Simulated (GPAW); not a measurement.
# O K ELNES/XANES of LiMoO2 (R-3m) from DFT, part 2 of 3

What does one-electron theory with a core hole give for the O K edge of LiMoO2 (R-3m)?

GPAW 26.7.0; X-ray absorption from dipole matrix elements to empty bands, plane-wave PAW LDA.

So far. Step 2 (The field without a hole): The mesh shows no gap, so the system is treated as a metal and the core electron is put at the Fermi level (neutral cell). Step 3 (Spectrum without a core hole, O atom 2): Main maxima below 24 eV (height): 0.6 eV (0.67), 3.2 eV (3.04), 9.9 eV (1.78) and 13.5 eV (1.60). A K edge sees empty p states; the first features are O p mixed into the empty d states of the Mo neighbours, and the broad ones above probably into the cations' higher empty bands.

**5. Spectrum with XCH, O atom 2**

The holes are 6.8 Å apart. In GPAW the data set carries the hole's charge, so charge=0 means a charged cell and charge=-1 a neutral one. The excited electron is kept in the cell, where it fills the lowest empty states and screens the hole. After the field has converged, empty bands are computed with the density fixed and the dipole matrix elements are summed.

File xas.py:

```python
import numpy as np
from ase import Atoms
from ase.parallel import parprint, paropen
from gpaw import GPAW, PW, FermiDirac, Mixer, MixerDif, setup_paths
from gpaw.test import gen
setup_paths.insert(0, '.')
gen('O', name='fch1s', xcname='LDA', corehole=(1, 0, 1), write_xml=True)
from gpaw.mpi import world
world.barrier()

atoms = Atoms('Mo7O14Li7',
    cell=[[4.15390524, -0.79941944, -5.34983415],
     [-2.76927016, -3.19767774, -5.34983415],
     [-1.38463508, 3.99709718, -5.34983415]],
    scaled_positions=[[0, 0, 0],
     [0.14285714, 0.57142857, 0.28571429],
     [0.57142857, 0.28571429, 0.14285714],
     [0.28571429, 0.14285714, 0.57142857],
     [0.71428571, 0.85714286, 0.42857143],
     [0.42857143, 0.71428571, 0.85714286],
     [0.85714286, 0.42857143, 0.71428571],
     [0.24639321, 0.24639321, 0.24639321],
     [0.38925035, 0.81782178, 0.5321075],
     [0.81782178, 0.5321075, 0.38925035],
     [0.5321075, 0.38925035, 0.81782178],
     [0.96067892, 0.10353607, 0.67496464],
     [0.67496464, 0.96067892, 0.10353607],
     [0.10353607, 0.67496464, 0.96067892],
     [0.75360679, 0.75360679, 0.75360679],
     [0.89646393, 0.32503536, 0.03932108],
     [0.32503536, 0.03932108, 0.89646393],
     [0.03932108, 0.89646393, 0.32503536],
     [0.4678925, 0.61074965, 0.18217822],
     [0.18217822, 0.4678925, 0.61074965],
     [0.61074965, 0.18217822, 0.4678925],
     [0.5, 0.5, 0.5],
     [0.64285714, 0.07142857, 0.78571429],
     [0.07142857, 0.78571429, 0.64285714],
     [0.78571429, 0.64285714, 0.07142857],
     [0.21428571, 0.35714286, 0.92857143],
     [0.92857143, 0.21428571, 0.35714286],
     [0.35714286, 0.92857143, 0.21428571]],
    pbc=True)
atoms.calc = calc = GPAW(legacy_gpaw=True, mode=PW(500, force_complex_dtype=True), xc='LDA', setups={7: 'fch1s'},
    kpts={'size': (3, 3, 3), 'gamma': True}, occupations=FermiDirac(0.1),
    charge=-1, mixer=Mixer(0.1, 5, 50), maxiter=150,
    convergence={'density': 0.0001, 'eigenstates': 1e-6}, txt='scf.txt')
energy = atoms.get_potential_energy() + calc.get_reference_energy()
ef = calc.get_fermi_level()
out = dict(energy=energy, fermi=ef, forces=atoms.get_forces().tolist())
parprint(f'all-electron energy {energy:.4f} eV, Fermi level {ef:.4f} eV')
ev = np.array([[calc.get_eigenvalues(k, s) for k in range(len(calc.get_ibz_k_points()))] for s in range(calc.get_number_of_spins())])
out['homo'], out['lumo'], out['counts'] = ev[ev < ef].max(), ev[ev > ef].min(), sorted(set((ev < ef).sum((0, 2)).tolist()))
out['filled'] = (ev[:, 0] < ef).sum(1).tolist()

from ase.units import Ha
from gpaw.xas import dipole_matrix_elements
nb = int(calc.get_number_of_electrons() / 2) + 186
top, nb = nb, nb + 8 + nb // 12
nscf = calc.fixed_density(kpts={'size': (4, 4, 4), 'gamma': True}, nbands=nb,
    convergence={'bands': top, 'eigenstates': 5e-3}, maxiter=60, txt='nscf.txt')
cell = atoms.cell.array
ops = [cell.T @ U.T @ np.linalg.inv(cell.T) for U in nscf.wfs.kd.symmetry.op_scc]
E = np.arange(-6, 34, 0.1)
fwhm = np.interp(E, [4, 25], [0.9, 3.5])
Y, X, zero, highest = 0, 0, 1e9, 1e9
for spin in range(nscf.get_number_of_spins()):
    wfs = nscf.wfs
    mine = wfs.bd.get_slice()  # this rank's bands
    A = dipole_matrix_elements(wfs.setups[7])
    eps = np.zeros((wfs.kd.nibzkpts, nb))
    d = np.zeros((3, A.shape[1], wfs.kd.nibzkpts, nb), complex)
    for kpt in wfs.kpt_u:
        if kpt.s == spin and 7 in kpt.P_ani:
            eps[kpt.k, mine] = kpt.eps_n * Ha
            d[:, :, kpt.k, mine] = (kpt.weight * wfs.nspins / 2) ** 0.5 * np.inner(A, kpt.P_ani[7])
    world.sum(eps)
    world.sum(d)
    T = np.einsum('amkn,bmkn->abkn', d, d.conj()).real
    T = sum(np.einsum('ai,ijkn,bj->abkn', R, T, R) for R in ops) / len(ops)
    empty = eps > ef
    zero, highest = min(zero, eps[empty].min()), min(highest, eps[:, top - 1].min())
    lines = [(eps, T, empty)] if spin == 0 else lines + [(eps, T, empty)]
for eps, T, empty in lines:
    f = np.einsum('aakn->akn', T).reshape(3, -1)
    x = eps.ravel() - zero
    w = np.interp(x, E, fwhm) / 2.35482
    g = np.exp(-0.5 * ((E[:, None] - x) / w) ** 2) / (w * (2 * np.pi) ** 0.5)
    Y = Y + (f * empty.ravel()) @ g.T
    X = X + (f * ~empty.ravel()) @ g.T
out.update(E=E.round(2).tolist(), xas=Y.tolist(), xes=X.tolist(), zero=zero, valid=highest - zero, nk=len(eps), nb=nb)
for i in range(0, len(E), 10):
    parprint(f'{E[i]:7.2f}', *(f'{v:10.3e}' for v in Y[:, i]))
import json
with paropen('out.json', 'w') as f:
    json.dump(out, f)
```

On the command line:

```bash
OMP_NUM_THREADS=1 mpirun -n 4 gpaw python xas.py
```

Numbers of over 12 decimals in the logs are rounded to 6 here.

What it wrote:

```text
Input parameters:
  charge: -1
  convergence: {density: 0.0001,
                eigenstates: 1e-06}
  kpts: {gamma: True,
         size: (3, 3, 3)}
  maxiter: 150
  mixer: {backend: pulay,
          beta: 0.1,
          method: separate,
          nmaxold: 5,
          weight: 50}
  mode: {ecut: 500.0,
         force_complex_dtype: True,
         name: pw}
  occupations: {fixmagmom: False,
                name: fermi-dirac,
                width: 0.1}
  setups: {7: fch1s}

Initialize ...

[... PAW data sets ...]

Reference energy: -799375.999064  # eV

Spin-paired calculation

[... convergence settings ...]
Symmetries present (total): 1
  [... symmetry matrices ...]

27 k-points: 3 x 3 x 3 Monkhorst-Pack grid
14 k-points in the irreducible part of the Brillouin zone
       k-points in crystal coordinates                weights
   0:     0.00000000    0.00000000    0.00000000          1/27
   1:     0.00000000    0.00000000    0.33333333          2/27
   2:     0.00000000    0.33333333   -0.33333333          2/27
   3:     0.00000000    0.33333333    0.00000000          2/27
   4:     0.00000000    0.33333333    0.33333333          2/27
   5:     0.33333333   -0.33333333   -0.33333333          2/27
   6:     0.33333333   -0.33333333    0.00000000          2/27
   7:     0.33333333   -0.33333333    0.33333333          2/27
   8:     0.33333333    0.00000000   -0.33333333          2/27
   9:     0.33333333    0.00000000    0.00000000          2/27
          ...
  13:     0.33333333    0.33333333    0.33333333          2/27

Wave functions: Plane wave expansion
  Cutoff energy: 500.000 eV
  Number of coefficients (min, max): 6296, 6335
  Pulay-stress correction: 0.000000 eV/Ang^3 (de/decut=0.000000)
  Using FFTW library
  Wavefunction extrapolation:
    Improved wavefunction reuse through dual PAW basis

Occupation numbers: Fermi-Dirac:
  width: 0.1000  # eV

Eigensolver
   Davidson(niter=2)

Densities:
  Coarse grid: 36*36*36 grid
  Fine grid: 72*72*72 grid
  Total Charge: 0.000000

Density mixing:
  Method: separate
  Backend: pulay
  Linear mixing parameter: 0.1
  old densities: 5
  Width of damping distribution: 1.1
  Damping of long wavelength oscillations: 50

[... Hamiltonian set-up ...]
Number of atoms: 28
Number of atomic orbitals: 175
Number of bands in calculation: 118
Number of valence electrons: 190
Bands to converge: occupied

... initialized

Initializing position-dependent things.

Density initialized from atomic densities
Creating initial wave functions:
  118 bands from LCAO basis set

               Mo

               O
                Mo
                 O
            Mo    Mo
              Li    Li
        OLi    Oi    OLi
          O     O      O
           Li    Li
            OMo   OMo
              O
               Mo
               O

Atomic positions and initial magnetic moments

Positions:
   0 Mo     0.000000    0.000000    0.000000    ( 0.0000,  0.0000,  0.0000)
   1 Mo    -1.384635   -0.799419   -5.349834    ( 0.0000,  0.0000,  0.0000)
   2 Mo     1.384635   -0.799419   -5.349834    ( 0.0000,  0.0000,  0.0000)
   3 Mo     0.000000    1.598839   -5.349834    ( 0.0000,  0.0000,  0.0000)
   4 Mo    -0.000000   -1.598839  -10.699668    ( 0.0000,  0.0000,  0.0000)
   5 Mo    -1.384635    0.799419  -10.699668    ( 0.0000,  0.0000,  0.0000)
   6 Mo     1.384635    0.799419  -10.699668    ( 0.0000,  0.0000,  0.0000)
[...]
25 Li    -1.384635    2.398258   -8.024751    ( 0.0000,  0.0000,  0.0000)
  26 Li     2.769270    0.000000   -8.024751    ( 0.0000,  0.0000,  0.0000)
  27 Li    -1.384635   -2.398258   -8.024751    ( 0.0000,  0.0000,  0.0000)

Unit cell:
           periodic     x           y           z      points  spacing
  1. axis:    yes    4.153905   -0.799419   -5.349834    36     0.1639
  2. axis:    yes   -2.769270   -3.197678   -5.349834    36     0.1639
  3. axis:    yes   -1.384635    3.997097   -5.349834    36     0.1639

  Lengths:   6.820170   6.820170   6.820170
  Angles:   64.978588  64.978588  64.978588

Effective grid spacing dv^(1/3) = 0.1747

iter:   1  -292.447941
iter:   2  -267.470505   -0.38  -1.00
iter:   3  -253.326001   -0.25  -1.15
iter:   4  -252.127640   -0.75  -1.37
iter:   5  -253.145672   -1.13  -1.48
iter:   6  -251.531971   -1.14  -1.55
iter:   7  -252.446565   -1.17  -2.02
iter:   8  -251.380520   -2.07  -1.80
iter:   9  -251.297503   -2.22  -2.27
iter:  10  -251.292784c  -2.94  -2.70
iter:  11  -251.291723c  -4.04  -2.91
iter:  12  -251.291394c  -4.99  -3.30
iter:  13  -251.291257c  -5.55  -3.44
iter:  14  -251.291209c  -5.74  -3.57
iter:  15  -251.291194c  -5.99  -3.77
iter:  16  -251.291190c  -6.70c -4.05c

Converged after 16 iterations.

Dipole moment: (-0.000034, -0.000029, 0.818984) |e|*Ang

Energy contributions relative to reference atoms: (reference = -799375.999064)

Kinetic:        +44.568162
Potential:      -79.460823
External:        +0.000000
XC:            -213.681801
Entropy (-ST):   -0.308472
Local:           -2.562492
SIC:             +0.000000
--------------------------
Free energy:   -251.445426
Extrapolated:  -251.291190

Showing only first 2 kpts
 Kpt  Band  Eigenvalues  Occupancy
  0    93      9.75173    0.62816
  0    94      9.83390    0.33519
  0    95      9.83394    0.33506
  0    96      9.91513    0.16406

  1    93      9.23079    1.97641
  1    94      9.50174    1.69595
  1    95      9.60413    1.33409
[...]
Fermi level: 9.67362

No gap
No difference between direct/indirect transitions

Forces in eV/Ang:
  0 Mo    0.00000    0.00012    0.18261
  1 Mo   -1.22986   -0.75574   -1.81073
  2 Mo    1.26928   -0.68739   -1.81071
  3 Mo   -0.03942    1.44252   -1.81014
  4 Mo   -0.04420   -0.12422   -0.04378
  5 Mo   -0.08541    0.10062   -0.04385
  6 Mo    0.12962    0.02366   -0.04384
[...]
25 Li    0.00681   -0.54408    0.32375
 26 Li   -0.47459    0.26617    0.32375
 27 Li    0.46782    0.27787    0.32377
Scalar-relativistic atomic LDA calculation for O (Oxygen, Z=8)
Core hole in 1s state (1s occupation: 1.0)
300 radial gridpoints.
|------------------------------------------------|
|------------------------------------------------|
[... the atom generator's iteration count ...]

Energy contributions:
-------------------------
Kinetic:      +54.046737
XC:            -5.876031
Potential:   -102.458324
-------------------------
Total:        -54.287618

state      eigenvalue         ekin         rmax
-----------------------------------------------
1s^1.0 :   -21.731873    30.611423        0.127
2s^2.0 :    -1.594915     4.066245        0.801
2p^4.0 :    -1.067100     3.825706        0.682
-----------------------------------------------
(units: Bohr and Hartree)

Generating PAW setup
Kinetic energy of the core from tauc = 30.636371
Cutoffs:
rc(s)=1.300
rc(p)=1.130
rc(d)=1.170
rc(vbar)=1.300
rc(comp)=1.260
rc(nct)=1.300

Kinetic energy of the core states: 30.611423
Charge: 1.0
Core electrons: 1.0
Valence electrons: 6.0
Pseudo-core charge: 0.000198
Shape function alpha=6.299
Pseudo-electron charge 5.280306
state    eigenvalue         norm
--------------------------------
2s(2) :    -1.594915     1.065643
*s    :    -0.594915
2p(4) :    -1.067100     0.787205
*p    :    -0.067100
*d    :     0.000000
--------------------------------

Diagonalizing with gridspacing h=0.050

state   all-electron     PAW
-------------------------------
2s:      -1.594915    -1.596334
2p:      -1.067100    -1.073375
*d:                   -0.060686
*f:                   -0.013559
-------------------------------
all-electron energy -799627.2903 eV, Fermi level 9.6736 eV
[...]
31.00  8.507e-05  8.508e-05  5.908e-05
  32.00  8.484e-05  8.484e-05  5.480e-05
  33.00  7.711e-05  7.711e-05  4.813e-05
```

Run time: 5.2 min. Hardware: 4 MPI ranks of Intel Xeon 6975P-C (Granite Rapids), shared host; peak memory 0.97 GiB; 21 min of CPU time.

The O K spectrum, O atom 2, excited-electron core hole (neutral cell) (energy from the lowest empty level; intensity scaled to a mean of 1 over the first 20 eV; polarised curves are means over the symmetry-equivalent atoms):

| E (eV) | isotropic | ε ⊥ c | ε ∥ c |
| --- | --- | --- | --- |
| -2.0 | 0.00 | 0.00 | 0.00 |
| -0.5 | 0.09 | 0.09 | 0.08 |
| 1.0 | 0.49 | 0.56 | 0.35 |
| 2.5 | 2.98 | 2.97 | 3.01 |
| 4.0 | 0.35 | 0.26 | 0.54 |
| 5.5 | 0.31 | 0.36 | 0.19 |
| 7.0 | 1.18 | 0.91 | 1.73 |
| 8.5 | 1.96 | 1.18 | 3.53 |
| 10.0 | 1.53 | 1.72 | 1.14 |
| 11.5 | 1.24 | 1.62 | 0.49 |
| 13.0 | 1.37 | 1.70 | 0.71 |
| 14.5 | 0.77 | 0.95 | 0.40 |
| 16.0 | 0.49 | 0.59 | 0.30 |
| 17.5 | 0.47 | 0.54 | 0.33 |
| 19.0 | 0.40 | 0.43 | 0.35 |
| 20.5 | 0.35 | 0.29 | 0.47 |
| 22.0 | 0.48 | 0.30 | 0.85 |
| 23.5 | 0.67 | 0.43 | 1.16 |
| 25.0 | 0.77 | 0.57 | 1.16 |
| 26.5 | 0.82 | 0.67 | 1.13 |
| 28.0 | 0.89 | 0.82 | 1.02 |
| 29.5 | 1.05 | 1.11 | 0.93 |
| 31.0 | 1.19 | 1.33 | 0.92 |

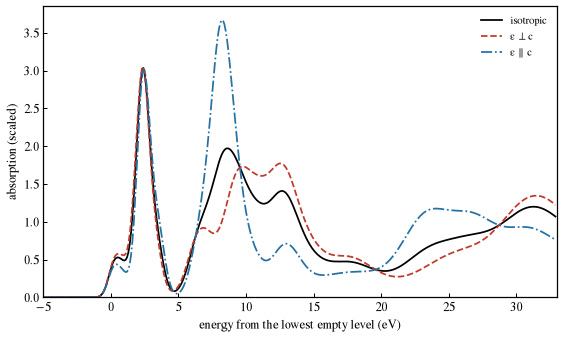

The O K edge, O atom 2, excited-electron core hole (neutral cell): main maxima at 2.4, 8.6 and 12.7 eV.

Main maxima below 24 eV (height): 2.4 eV (3.04), 8.6 eV (1.97) and 12.7 eV (1.41). 

The total-energy difference is 534.46 eV. One term is added: -8.83 eV, since the hole is spin-paired here and a spin-polarised one costs that much less in the free atom (computed apart). The photon energy is then 525.63 eV. The functional leaves an error in such absolute values: in the free atom LDA prices this hole 4.1 eV below PBE (computed apart), and PBE is itself good to a few eV.

**6. Spectrum with HCH, O atom 2**

The holes are 6.8 Å apart. The data set carries half a charge, which charge=0 leaves uncompensated but for the background. Half a hole is Slater's transition state, a compromise that weakens the attraction. After the field has converged, empty bands are computed with the density fixed and the dipole matrix elements are summed.

Changed against the first core-hole run: core hole from full to half.

xas.py, as its differences from that of step 5:

```diff
@@ -6,3 +6,3 @@
 setup_paths.insert(0, '.')
-gen('O', name='fch1s', xcname='LDA', corehole=(1, 0, 1), write_xml=True)
+gen('O', name='hch1s', xcname='LDA', corehole=(1, 0, 0.5), write_xml=True)
 from gpaw.mpi import world
@@ -43,5 +43,5 @@
     pbc=True)
-atoms.calc = calc = GPAW(legacy_gpaw=True, mode=PW(500, force_complex_dtype=True), xc='LDA', setups={7: 'fch1s'},
+atoms.calc = calc = GPAW(legacy_gpaw=True, mode=PW(500, force_complex_dtype=True), xc='LDA', setups={7: 'hch1s'},
     kpts={'size': (3, 3, 3), 'gamma': True}, occupations=FermiDirac(0.1),
-    charge=-1, mixer=Mixer(0.1, 5, 50), maxiter=150,
+    charge=0, mixer=Mixer(0.1, 5, 50), maxiter=150,
     convergence={'density': 0.0001, 'eigenstates': 1e-6}, txt='scf.txt')
```

What it wrote:

```text
Input parameters:
  convergence: {density: 0.0001,
                eigenstates: 1e-06}
  kpts: {gamma: True,
         size: (3, 3, 3)}
  maxiter: 150
  mixer: {backend: pulay,
          beta: 0.1,
          method: separate,
          nmaxold: 5,
          weight: 50}
  mode: {ecut: 500.0,
         force_complex_dtype: True,
         name: pw}
  occupations: {fixmagmom: False,
                name: fermi-dirac,
[...]
*p    :     0.332066
*d    :     0.000000
--------------------------------

Diagonalizing with gridspacing h=0.050

state   all-electron     PAW
-------------------------------
2s:      -1.207218    -1.208471
2p:      -0.667934    -0.672941
*d:                    0.000894
*f:                    0.033554
-------------------------------
all-electron energy -799907.1296 eV, Fermi level 9.4466 eV
[...]
32.00  9.174e-05  9.174e-05  6.596e-05
  33.00  9.007e-05  9.007e-05  5.890e-05
[key lines of the parts left out:]
Converged after 17 iterations.
Dipole moment: (-0.000015, -0.000017, 0.329053) |e|*Ang
Free energy:   -245.887526
Fermi level: 9.44657
```

Wall time 5.3 min (4 MPI ranks); peak memory 0.97 GiB.

| E (eV) | first run | this run |
| --- | --- | --- |
| -2.0 | 0.00 | 0.00 |
| -1.0 | 0.00 | 0.01 |
| 0.0 | 0.37 | 0.44 |
| 1.0 | 0.49 | 0.46 |
| 2.0 | 2.27 | 1.34 |
| 3.0 | 1.79 | 2.89 |
| 4.0 | 0.35 | 0.68 |
| 5.0 | 0.12 | 0.10 |
| 6.0 | 0.63 | 0.44 |
| 7.0 | 1.18 | 0.74 |
| 8.0 | 1.78 | 0.91 |
| 9.0 | 1.92 | 1.78 |
| 10.0 | 1.53 | 1.76 |
| 11.0 | 1.26 | 1.31 |
| 12.0 | 1.32 | 1.28 |
| 13.0 | 1.37 | 1.55 |
| 14.0 | 0.98 | 1.33 |
| 15.0 | 0.62 | 0.85 |
| 16.0 | 0.49 | 0.59 |
| 17.0 | 0.47 | 0.52 |
| 18.0 | 0.46 | 0.49 |
| 19.0 | 0.40 | 0.42 |
| 20.0 | 0.35 | 0.34 |
| 21.0 | 0.37 | 0.32 |
| 22.0 | 0.48 | 0.39 |
| 23.0 | 0.62 | 0.50 |
| 24.0 | 0.71 | 0.59 |
| 25.0 | 0.77 | 0.64 |
| 26.0 | 0.81 | 0.67 |
| 27.0 | 0.84 | 0.70 |
| 28.0 | 0.89 | 0.73 |
| 29.0 | 0.99 | 0.80 |
| 30.0 | 1.12 | 0.92 |
| 31.0 | 1.19 | 1.02 |
| 32.0 | 1.17 | 1.06 |

Against the first run the r.m.s. difference is 32 %. A shift of +0.4 eV leaves 16 %. The highest intensity below 16 eV goes from 2.4 eV (3.04) to 2.8 eV (3.07).

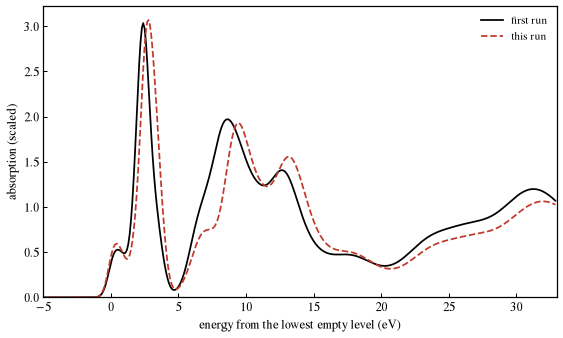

The effect of the change (core hole from full to half).

[end of part 2 of 3]

[Banner, clock and machine lines of the logs are left out without a mark of their own.]

[Logs are printed without paths, hosts, clocks, repeated set-up lines and the standing remarks that a program may print on its own settings, such as how far it seeks lower states.]

[Hosts, paths, dates, database ids (printed as entryN), source tags and the programs' standing remarks are cut or masked in the printed files.]

[Lists of maxima count a maximum above −3 eV only where it reaches 4 % of the highest in the window and stands out from its surroundings by 2 % of it (1.5 % where it reaches 55 %); shoulders and weaker maxima are passed over, and of the rest the first, up to two pre-edge ones and the few strongest are named.]
